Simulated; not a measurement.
# ZrH2: energies, forces and stress near the listed structure

How do energy, forces, pressure and gap of ZrH2 change under random distortions, swapped elements, distortions that keep the symmetry? Each case is one self-consistent run.

Program: an electronic-structure code. Level of theory: DFT PBE, scalar-relativistic, plane waves, PAW. These are calculated values, not measurements.

### Step 1. Starting point

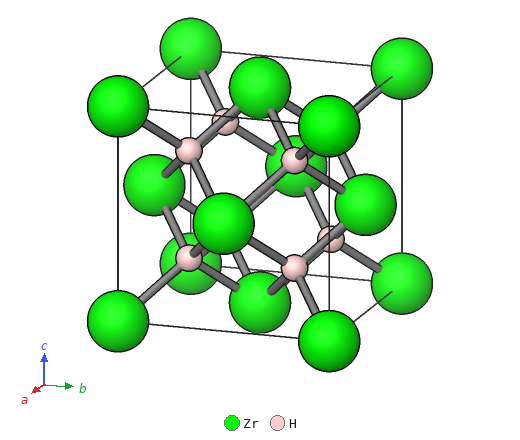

Start, viewed slightly off an axis; zirconium green, hydrogen pink. Atoms on the faces are drawn again on the opposite ones. The cell drawn here is the conventional one.

Coordinates:

```cif
data_structure
_symmetry_space_group_name_H-M 'P 1'
_symmetry_Int_Tables_number 1
_cell_length_a 3.4072
_cell_length_b 3.4072
_cell_length_c 3.4072
_cell_angle_alpha 60.000
_cell_angle_beta 60.000
_cell_angle_gamma 60.000
_cell_volume 27.97
loop_
_atom_site_label
_atom_site_type_symbol
_atom_site_fract_x
_atom_site_fract_y
_atom_site_fract_z
_atom_site_occupancy
Zr1 Zr 0.00000 0.00000 0.00000 1
H1 H 0.75000 0.75000 0.75000 1
H2 H 0.25000 0.25000 0.25000 1
```

The structure comes from the Materials Project (structure only).

### Step 2. A distortion that keeps the symmetry

The change: strain xx, yy, zz, yz, xz, xy = -1.3, -1.3, -1.3, +0.0, +0.0, +0.0 %.

input.yaml reads:

```yaml
crystal:
  lattice:
    - [0.0, 2.3770136618, 2.3770136618]
    - [2.3770136618, 0.0, 2.3770136618]
    - [2.3770136618, 2.3770136618, 0.0]
  atoms:
    - { symbol: Zr, position: [0.0, 0.0, 0.0] }
    - { symbol: H, position: [0.75, 0.75, 0.75] }
    - { symbol: H, position: [0.25, 0.25, 0.25] }
basis:
  ecutwfc: 420
kpoints:
  mp_grid: { grid: [16, 16, 16] }
hamiltonian:
  xc: pbe
scf:
  occupations: { method: gaussian, width: 0.1 }
output:
  forces: true
  stress: true
  eigenvalues: true
  populations: true
```

The log of the run, cut to the lines that bear on the results:

```text
Warning: RAYON_NUM_THREADS=1 ignored (pool sized by the plan → 1); use --threads N
[...]
Pseudopotentials: kind: paw
Pseudopotential: Zr, paw, valence charge 12, recommended cutoff 420 eV (normal), Zr.paw
Pseudopotential: H, paw, valence charge 1, recommended cutoff 420 eV (normal), H.paw
Functional definition: PBE
[...]
Crystal: 3 atoms, lattice volume = 26.861 Å³
Basis set: ecut = 420 eV, 531 PW (Γ), exchange–correlation on 48×48×48 points (8 copies of the dense FFT grid, shifted against one another)
Bands: 11, of which v1, the nominal top of the filled ones, is band 7 counted from 1 (6 counted from 0)
Symmetry: 48 space group operations
Space group: Fm-3m (ITA 225), of the structure as read, at distance tolerance 3.0e-5 Å
k-points: 145 of 4096
[...]
SCF iter   1: F=—  HF=-4217.267655 eV  |F-HF|=—  |Δ(HF+E_count)|=         —  Δρ=2.54e-3  dr2=1.65e-3  ethr=1.77e-3  ⟨swp⟩=5.0  Hψ=8437  notcnv=0
[...]
SCF iter   6: F=-4217.267790 eV  HF=-4217.267790 eV  |F-HF|=4.07e-9  |Δ(HF+E_count)|=   2.09e-7  Δρ=3.57e-6  dr2=8.11e-10  ethr=4.04e-10  ⟨swp⟩=2.0  Hψ=5797  notcnv=0
[...]
SCF converged after 6 iterations
Free energy (F): -4217.267790 eV
[...]
E sigma→0 (E₀):  -4217.263863 eV
Entropy (-TS):   -0.007853 eV (-2.618 meV/atom)
Fermi energy:    13.327209 eV
[...]
--- Forces (eV/Å), atoms counted from 1 ---
  atom   1  Zr    -0.00000000     0.00000000    -0.00000000
  atom   2  H     -0.00000000    -0.00000000     0.00000000
  atom   3  H     -0.00000000     0.00000000     0.00000000
[...]
--- Stress (GPa, compression-positive) ---
        4.822172       0.000000      -0.000000
       -0.000000       4.822172      -0.000000
        0.000000       0.000000       4.822172
  P = ⅓ Tr σ = 4.8222 GPa (48.222 kbar)
--- Band table (eV; the first three rows and the last of 145) ---
  k-point 0: bands = ["-35.8955", "-13.6245", "-13.6245", "-13.6245", "3.5158", "11.8528", "12.9861", "12.9861", "12.9861", "15.6601", "15.6601"]
[...]
--- Löwdin populations: 3 sites ---
  site symbol       q [e]
     0     Zr     11.6261
     1      H      1.1562
     2      H      1.1562
  spilling = 0.004388 (of n_electrons = 14.000000)
```

Wall time 1.7 s (1 thread of an x86-64 CPU, shared host); peak memory 0.43 GiB.

Site by site:

```
atom  Löwdin electrons
 Zr1             11.63
  H2              1.16
  H3              1.16
```

### Step 3. A distortion that keeps the symmetry

What differs from the listed cell: strain xx, yy, zz, yz, xz, xy = -3.4, -3.4, -3.4, +0.0, +0.0, +0.0 %.

Edit input.yaml of step 2 so:

```diff
@@ -2,5 +2,5 @@
   lattice:
-    - [0.0, 2.3770136618, 2.3770136618]
-    - [2.3770136618, 0.0, 2.3770136618]
-    - [2.3770136618, 2.3770136618, 0.0]
+    - [0.0, 2.326636767, 2.326636767]
+    - [2.326636767, 0.0, 2.326636767]
+    - [2.326636767, 2.326636767, 0.0]
   atoms:
@@ -21,2 +21 @@
   eigenvalues: true
-  populations: true
```

The log of the run, cut to the lines that bear on the results:

```text
Warning: RAYON_NUM_THREADS=1 ignored (pool sized by the plan → 1); use --threads N
[...]
[... 4 set-up lines as earlier in the session ...]
[...]
Crystal: 3 atoms, lattice volume = 25.189 Å³
Basis set: ecut = 420 eV, 531 PW (Γ), exchange–correlation on 48×48×48 points (8 copies of the dense FFT grid, shifted against one another)
Bands: 11, of which v1, the nominal top of the filled ones, is band 7 counted from 1 (6 counted from 0)
[... 1 set-up line as earlier in the session ...]
Space group: Fm-3m (ITA 225), of the structure as read, at distance tolerance 2.9e-5 Å
k-points: 145 of 4096
[...]
SCF iter   1: F=—  HF=-4217.162262 eV  |F-HF|=—  |Δ(HF+E_count)|=         —  Δρ=2.73e-3  dr2=1.68e-3  ethr=1.77e-3  ⟨swp⟩=5.0  Hψ=8399  notcnv=0
[...]
SCF iter   6: F=-4217.162575 eV  HF=-4217.162575 eV  |F-HF|=1.06e-8  |Δ(HF+E_count)|=   3.42e-7  Δρ=5.09e-6  dr2=1.36e-9  ethr=5.61e-10  ⟨swp⟩=2.8  Hψ=5712  notcnv=0
[...]
SCF converged after 6 iterations
Free energy (F): -4217.162575 eV
[...]
E sigma→0 (E₀):  -4217.158885 eV
Entropy (-TS):   -0.007378 eV (-2.459 meV/atom)
Fermi energy:    14.311410 eV
[...]
--- Forces (eV/Å), atoms counted from 1 ---
  atom   1  Zr    -0.00000000     0.00000000     0.00000000
  atom   2  H     -0.00000000    -0.00000000    -0.00000000
  atom   3  H      0.00000000    -0.00000000    -0.00000000
[...]
--- Stress (GPa, compression-positive) ---
       15.903585      -0.000000       0.000000
        0.000000      15.903585      -0.000000
       -0.000000       0.000000      15.903585
  P = ⅓ Tr σ = 15.9036 GPa (159.036 kbar)
--- Band table (eV; the first three rows and the last of 145) ---
  k-point 0: bands = ["-34.7573", "-12.4291", "-12.4291", "-12.4291", "4.2500", "12.7989", "13.9473", "13.9473", "13.9473", "16.8483", "16.8483"]
[...]
```

Run time: 1.3 s. Hardware: 1 thread of an x86-64 CPU, shared host; peak memory 0.46 GiB.

### Step 4. Random moves and strain, cell strained

The change: strain xx, yy, zz, yz, xz, xy = -0.1, -3.2, -0.4, -0.5, -1.3, +0.4 %; atoms moved by 0.06 Å root mean square, at most 0.07 Å.

input.yaml reads:

```yaml
crystal:
  lattice:
    - [-0.0234899438, 2.3192404462, 2.3875178828]
    - [2.375303112, -0.003276546, 2.367304485]
    - [2.4166213208, 2.3403452572, -0.0445947548]
  atoms:
    - { symbol: Zr, position: [-0.0172794156, -0.0022330833, -0.0019010263] }
    - { symbol: H, position: [0.7435124366, 0.7619748052, 0.753303967] }
    - { symbol: H, position: [0.2737690544, 0.2402562027, 0.2485949839] }
basis:
  ecutwfc: 420
kpoints:
  mp_grid: { grid: [14, 14, 14] }
hamiltonian:
  xc: pbe
scf:
  occupations: { method: gaussian, width: 0.1 }
output:
  forces: true
  stress: true
  eigenvalues: true
```

The log of the run, cut to the lines that bear on the results:

```text
Warning: RAYON_NUM_THREADS=1 ignored (pool sized by the plan → 1); use --threads N
[...]
[... 4 set-up lines as earlier in the session ...]
[...]
Crystal: 3 atoms, lattice volume = 26.935 Å³
Basis set: ecut = 420 eV, 535 PW (Γ), exchange–correlation on 48×48×48 points (8 copies of the dense FFT grid, shifted against one another)
Bands: 11, of which v1, the nominal top of the filled ones, is band 7 counted from 1 (6 counted from 0)
Symmetry: 1 space group operations
Space group: P1 (ITA 1), of the structure as read, at distance tolerance 3.0e-5 Å
k-points: 1376 of 2744 (time reversal used)
[...]
SCF iter   1: F=—  HF=-4217.215768 eV  |F-HF|=—  |Δ(HF+E_count)|=         —  Δρ=3.30e-3  dr2=2.10e-3  ethr=1.77e-3  ⟨swp⟩=5.0  Hψ=80104  notcnv=0
[...]
SCF iter   6: F=-4217.215942 eV  HF=-4217.215942 eV  |F-HF|=3.35e-9  |Δ(HF+E_count)|=   6.47e-8  Δρ=4.84e-6  dr2=2.29e-9  ethr=5.38e-10  ⟨swp⟩=2.1  Hψ=55380  notcnv=0
[...]
SCF converged after 6 iterations
Free energy (F): -4217.215942 eV
[...]
E sigma→0 (E₀):  -4217.212827 eV
Entropy (-TS):   -0.006230 eV (-2.077 meV/atom)
Fermi energy:    13.272391 eV
[...]
--- Forces (eV/Å), atoms counted from 1 ---
  atom   1  Zr     0.09574136     0.69145449     0.70078901
  atom   2  H     -0.35046376    -0.28329767    -0.28054457
  atom   3  H      0.25472270    -0.40815977    -0.42024916
[...]
--- Stress (GPa, compression-positive) ---
        5.705707      -0.320672      -0.717255
       -0.320672       3.940504       2.890674
       -0.717255       2.890674       5.481966
  P = ⅓ Tr σ = 5.0427 GPa (50.427 kbar)
--- Band table (eV; the first three rows and the last of 1376) ---
  k-point 0: bands = ["-35.9398", "-13.6995", "-13.6600", "-13.6578", "3.4915", "11.4871", "12.7334", "13.0590", "13.4531", "15.4161", "15.7855"]
[...]
```

It took 17 s on 1 thread of an x86-64 CPU, shared host; peak memory 0.94 GiB.

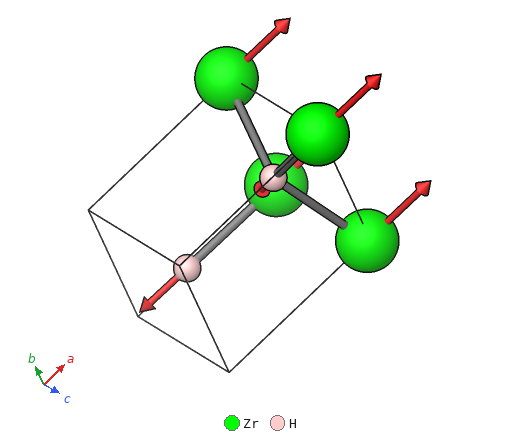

The distorted cell with the forces as red arrows; the longest stands for 0.99 eV/Å.

### Step 5. Substitution of an element, cell strained: Zr → Rh, first probe

What differs from the listed cell: Rh takes all sites of Zr, and lengths are scaled by 0.916 as a first guess of the size; strain xx, yy, zz, yz, xz, xy = +0.8, +0.8, +0.8, +0.0, +0.0, +0.0 %.

input.yaml reads:

```yaml
crystal:
  lattice:
    - [0.0, 2.226185625, 2.226185625]
    - [2.226185625, 0.0, 2.226185625]
    - [2.226185625, 2.226185625, 0.0]
  atoms:
    - { symbol: Rh, position: [0.0, 0.0, 0.0] }
    - { symbol: H, position: [0.75, 0.75, 0.75] }
    - { symbol: H, position: [0.25, 0.25, 0.25] }
basis:
  ecutwfc: 420
kpoints:
  mp_grid: { grid: [8, 8, 8] }
hamiltonian:
  xc: pbe
scf:
  occupations: { method: gaussian, width: 0.1 }
output:
  forces: true
  stress: true
  eigenvalues: true
```

The log of the run, cut to the lines that bear on the results:

```text
[...]
SCF converged after 6 iterations
Free energy (F): -6434.493881 eV
[...]
E sigma→0 (E₀):  -6434.490436 eV
Entropy (-TS):   -0.006890 eV (-2.297 meV/atom)
Fermi energy:    14.131511 eV
[...]
--- Forces (eV/Å), atoms counted from 1 ---
  atom   1  Rh    -0.00000000     0.00000000     0.00000000
  atom   2  H     -0.00000000     0.00000000     0.00000000
  atom   3  H      0.00000000     0.00000000     0.00000000
[...]
--- Stress (GPa, compression-positive) ---
      -10.514930      -0.000000      -0.000000
       -0.000000     -10.514930      -0.000000
       -0.000000       0.000000     -10.514930
  P = ⅓ Tr σ = -10.5149 GPa (-105.149 kbar)
--- Band table (eV; the first three rows and the last of 29) ---
  k-point 0: bands = ["-63.9285", "-31.7883", "-31.7883", "-31.7883", "3.6497", "11.4313", "11.4313", "11.4313", "12.9916", "12.9916", "15.1058", "29.2650", "30.3957", "30.3957"]
[...]
```

Run time: 0.45 s. Hardware: 1 thread of an x86-64 CPU, shared host; peak memory 0.4 GiB.

### Step 6. One element swapped, cell strained: Zr → Rh

Edit input.yaml of step 5 so:

```diff
@@ -12,3 +12,3 @@
 kpoints:
-  mp_grid: { grid: [8, 8, 8] }
+  mp_grid: { grid: [16, 16, 16] }
 hamiltonian:
```

The log of the run, cut to the lines that bear on the results:

```text
Warning: RAYON_NUM_THREADS=1 ignored (pool sized by the plan → 1); use --threads N
[...]
[... 1 set-up line as earlier in the session ...]
Pseudopotential: Rh, paw, valence charge 17, recommended cutoff 420 eV (normal), Rh.paw
[... 2 set-up lines as earlier in the session ...]
[...]
Crystal: 3 atoms, lattice volume = 22.066 Å³
Basis set: ecut = 420 eV, 411 PW (Γ), exchange–correlation on 48×48×48 points (8 copies of the dense FFT grid, shifted against one another)
Bands: 14, of which v1, the nominal top of the filled ones, is band 10 counted from 1 (9 counted from 0)
[... 1 set-up line as earlier in the session ...]
Space group: Fm-3m (ITA 225), of the structure as read, at distance tolerance 2.8e-5 Å
k-points: 145 of 4096
[...]
SCF iter   1: F=—  HF=-6434.507330 eV  |F-HF|=—  |Δ(HF+E_count)|=         —  Δρ=4.02e-3  dr2=2.32e-3  ethr=1.77e-3  ⟨swp⟩=5.1  Hψ=10042  notcnv=0
[...]
SCF iter   6: F=-6434.508998 eV  HF=-6434.508998 eV  |F-HF|=7.62e-10  |Δ(HF+E_count)|=   2.85e-9  Δρ=2.25e-6  dr2=5.65e-10  ethr=4.49e-11  ⟨swp⟩=2.8  Hψ=6758  notcnv=0
[...]
SCF converged after 6 iterations
Free energy (F): -6434.508998 eV
[...]
E sigma→0 (E₀):  -6434.506971 eV
Entropy (-TS):   -0.004055 eV (-1.352 meV/atom)
Fermi energy:    14.110265 eV
[...]
--- Forces (eV/Å), atoms counted from 1 ---
  atom   1  Rh    -0.00000000    -0.00000000    -0.00000000
  atom   2  H      0.00000000     0.00000000     0.00000000
  atom   3  H     -0.00000000     0.00000000    -0.00000000
[...]
--- Stress (GPa, compression-positive) ---
      -10.700805       0.000000       0.000000
       -0.000000     -10.700805      -0.000000
       -0.000000       0.000000     -10.700805
  P = ⅓ Tr σ = -10.7008 GPa (-107.008 kbar)
--- Band table (eV; the first three rows and the last of 145) ---
  k-point 0: bands = ["-63.9249", "-31.7848", "-31.7848", "-31.7848", "3.6483", "11.4329", "11.4329", "11.4329", "12.9951", "12.9951", "15.1019", "29.2642", "30.3966", "30.3966"]
[...]
```

Wall time 1.3 s (1 thread of an x86-64 CPU, shared host); peak memory 0.45 GiB.

### Step 7. All points side by side

```
step                                         case  energy (meV/atom)  pressure (GPa)  largest force (eV/Å)  gap on the mesh (eV)
   2         a distortion that keeps the symmetry               +0.0             4.8                  0.00                  0.00
   3         a distortion that keeps the symmetry              +35.0            15.9                  0.00                  0.00
   4       random moves and strain, cell strained             +17.0*             5.0                  0.99                  0.00
   6  one element swapped, cell strained: Zr → Rh                n/a           -10.7                  0.00                  0.00
```

Energies are counted from step 2, with the smearing taken to zero; a star marks another k mesh, which can shift energies by itself, so starred rows don't rank against the others. Other atoms or functionals have another zero of energy (n/a). A gap of 0.00 means none on the mesh at this level.

In words: Among the distorted cells of the listed formula and level the largest force, 0.99 eV/Å, acts on Zr1 in step 4. The distorted cells of the listed formula and level show no gap on the mesh.
